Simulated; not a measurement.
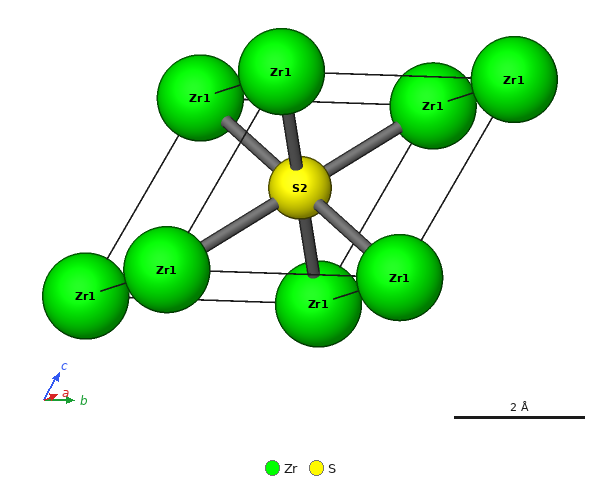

Fig. 1: The input geometry (ball-and-stick view of the reduced cell, seen at an oblique angle; atoms are numbered from 1 in the order of the input).

## Single-point calculation, with input and output: ZrS

ZrS (Immm, 2 atoms in the cell), computed with DFT, PBEsol, plane waves, PAW, no spin polarisation.

The structure derives from an entry of the Crystallography Open Database. Some settings of this run were made unusual or wrong on purpose. Figures and captions count atoms from 1; the log counts them from 0 in places.

### Input
```yaml
crystal:
  lattice:
    - [0.0, 2.6024484151, 2.6024484151]
    - [2.58307535, 0.0193730651, 2.58307535]
    - [2.58307535, 2.58307535, 0.0193730651]
  atoms:
    - { symbol: Zr, position: [0.0, 0.0, 0.0] }
    - { symbol: S, position: [0.5, 0.5, 0.5] }
basis:
  ecutwfc: 420
kpoints:
  mp_grid: { grid: [20, 20, 20] }
hamiltonian:
  xc: pbesol
scf:
  occupations: { method: fixed }
  max_iter: 75
output:
  forces: true
  eigenvalues: true
  stress: true
```

Launch command:
```bash
dft run input.yaml --threads 1 --pin off --max-ram 2560MiB --backend cpu --events-out ev --progress --plain --runs-dir out
```

### Log
```
Engine: dft, x86_64-unknown-linux-gnu
Pseudopotentials: kind: paw
Pseudopotential: Zr, paw, valence charge 12, recommended cutoff 420 eV (normal), Zr.paw
Pseudopotential: S, paw, valence charge 6, recommended cutoff 420 eV (normal), S.paw
Functional definition: PBEsol
  exchange = pbesol_x
  correlation = pbesol_c
Crystal: 2 atoms, lattice volume = 34.468 Å³
Basis set: ecut = 420 eV, 657 PW (Γ), exchange–correlation on 50×50×50 points (8 copies of the dense FFT grid, shifted against one another)
Bands: 13, of which v1, the nominal top of the filled ones, is band 9 counted from 1 (8 counted from 0)
Symmetry: 8 space group operations
Space group: Immm (ITA 71), of the structure as read, at distance tolerance 3.3e-5 Å
k-points: 1166 of 8000
Non-local potential: Zr, projectors of the file, l = 0: 3, l = 1: 2, l = 2: 2, l = 3: 2
Non-local potential: S, projectors of the file, l = 0: 2, l = 1: 2, l = 2: 2
PAW form: soft (Blöchl's): semilocal exchange-correlation on the pseudo side does not see the compensation charge
PAW frozen core: Zr, regenerated for the run's functional, and the local potential with it (the file was generated under x = pbe(κ = 0.804, μ = 0.2195149727645171), c = pbe(β = 0.06672455060314922))
PAW frozen core: S, regenerated for the run's functional, and the local potential with it (the file was generated under x = pbe(κ = 0.804, μ = 0.2195149727645171), c = pbe(β = 0.06672455060314922))
PAW one-centre angular grid: Zr, 590 points (default); XC on 64 Gauss nodes
PAW one-centre angular grid: S, 110 points (default); XC on 64 Gauss nodes
Initial density: superposition of atomic densities (neutral atoms: chi_scale 0, normalization atom), corrected by the library's trained network
Initial wavefunctions: pseudopotential atomic-orbital guess
Functional: x = pbesol(κ = 0.804, μ = 0.12345679012345678), c = pbesol(β = 0.046)
SCF iter   1: F=—  HF=-5016.277326 eV  |F-HF|=—  |Δ(HF+E_count)|=         —  Δρ=6.19e-3  dr2=1.37e-2  ethr=1.77e-3  ⟨swp⟩=4.4  Hψ=76653  notcnv=0  defer=1261
preconditioner: auto → none  [insulator: Δε(μ)=0.001 eV  Ē_g=7.852 eV  n_scr=14 (ndim 8)  ℏωp=20.0 eV  f_vac=0.000  ε∞_Penn≈7.5]
SCF iter   2: F=—  HF=-5016.271402 eV  |F-HF|=—  |Δ(HF+E_count)|=   5.92e-3  Δρ=2.65e-3  dr2=1.62e-3  ethr=7.63e-5  ⟨swp⟩=2.7  Hψ=32983  notcnv=0  defer=2317
SCF iter   3: F=—  HF=-5016.271286 eV  |F-HF|=—  |Δ(HF+E_count)|=   1.16e-4  Δρ=8.10e-4  dr2=2.76e-4  ethr=8.99e-6  ⟨swp⟩=2.8  Hψ=25444  notcnv=0  defer=2327
SCF iter   4: F=—  HF=-5016.271229 eV  |F-HF|=—  |Δ(HF+E_count)|=   5.67e-5  Δρ=3.10e-4  dr2=2.85e-5  ethr=1.53e-6  ⟨swp⟩=2.4  Hψ=25027  notcnv=0  defer=2314
SCF iter   5: F=—  HF=-5016.271241 eV  |F-HF|=—  |Δ(HF+E_count)|=   1.18e-5  Δρ=6.40e-5  dr2=1.04e-6  ethr=1.58e-7  ⟨swp⟩=2.0  Hψ=19777  notcnv=0
SCF iter   6: F=-5016.271241 eV  HF=-5016.271241 eV  |F-HF|=1.73e-9  |Δ(HF+E_count)|=   9.26e-9  Δρ=7.18e-6  dr2=1.10e-8  ethr=5.56e-10  ⟨swp⟩=6.5  Hψ=76036  notcnv=0
SCF 1 converged in 6 iterations: F = -5016.271241 eV  dr2 = 1.10e-8
  greatest PAW one-centre occupation: 0.996 electrons in one spin orbital (limit 2), on the Zr atom at site 0 (counted from 0), in its partial waves of l = 0
```

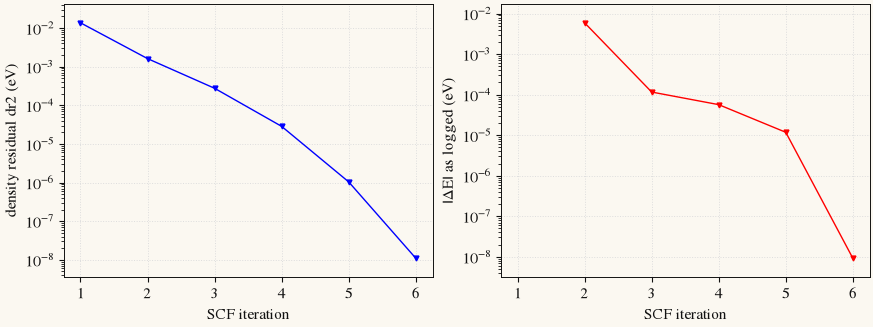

Fig. 2: Convergence of the self-consistent field: density residual dr2 and size of the energy change against the SCF iteration. The residual falls at every step.

```
SCF converged after 6 iterations
Free energy (F): -5016.271241 eV
Harris-Foulkes:  -5016.271241 eV  (|F-HF|=1.73e-9)
Internal energy: -5016.271241 eV  (E = F + TS)
E sigma→0 (E₀):  -5016.271241 eV
Fermi energy:    16.807108 eV
--- Per-component energies (eV) ---
  E_band       = -60.207723
  E_kinetic    = 446.633320
  E_local      = -671.573102  (includes V_loc(G=0)·N_el)
  E_nonlocal   = 109.625754
  E_hartree    = 211.787534
  E_xc         = -259.658784
  E_vxc        = -281.879571  (∫ρ·V_xc dr)
  E_paw        = -3484.436826  (= ΣΔE_a)
  E_vpaw       = -86.589135  (= ΣTr[D̂ρ^β])
  E_aug_tail   = 0.000026  (compensation charges beyond the density's cutoff)
  E_ewald      = -1368.876834
  E_core_change = 0.227670  (= ΣΔE_core)
  E_smearing   = -0.000000  (= −TS)
  E_closure    = 0.000000  (closes the sum)
  Σ components = -5016.271241   (vs F -5016.271241, Δ=0.00e0)
--- Forces (eV/Å), atoms counted from 1 ---
  atom   1  Zr     0.00000000    -0.00000000    -0.00000000
  atom   2  S      0.00000000     0.00000000     0.00000000
  max |Σ_I F_I| component: 1.58e-30 eV/Å
--- Stress (GPa, compression-positive) ---
        1.998324       0.000000      -0.000000
        0.000000       2.161094       0.191054
       -0.000000       0.191054       2.161094
  P = ⅓ Tr σ = 2.1068 GPa (21.068 kbar)
--- Band table (eV; the first three rows and the last of 1166) ---
  k-point 0: bands = ["-34.5414", "-12.5427", "-12.5349", "-12.5268", "-0.7704", "11.7131", "11.7565", "11.8028", "13.7096", "13.7875", "13.8737", "14.5034", "14.5044"]
  k-point 1: bands = ["-34.5406", "-12.5436", "-12.5422", "-12.5317", "-0.7343", "11.5544", "11.5582", "11.6197", "13.7781", "13.8602", "13.9561", "14.6994", "14.7022"]
  k-point 2: bands = ["-34.5381", "-12.5732", "-12.5461", "-12.5358", "-0.6284", "11.0251", "11.1862", "11.2482", "13.9459", "14.0283", "14.1313", "15.2121", "15.2199"]
  k-point 1165: bands = ["-34.4972", "-12.7713", "-12.7618", "-12.6873", "0.4774", "8.9951", "9.2215", "9.2847", "15.2769", "15.3103", "17.1175", "17.8222", "17.8428"]
```

### What the run reported

| quantity | value |
| --- | --- |
| outcome | converged |
| space group (tolerance 0.01 Å) | Immm (71) |
| electrons treated | 18 |
| free energy | −5016.2712 eV |
| Fermi energy | 16.807 eV |
| gap on the k-point mesh | none (metallic) |
| pressure | 2.11 GPa |
| largest force (length of the vector) | under 0.001 eV/Å |
| hardware | 1 thread of Intel Xeon (Granite Rapids), 128 GiB of memory available, shared host |
| wall time | 16 s |
| peak memory | 0.79 GiB |

A setting was made wrong on purpose: fixed occupations whatever the gap (`scf.occupations`). Fixed occupations are valid only where a gap stays open. The run converged all the same; its numbers are those of the faulty input and shouldn't be used. The program warns: filled and empty bands overlap.
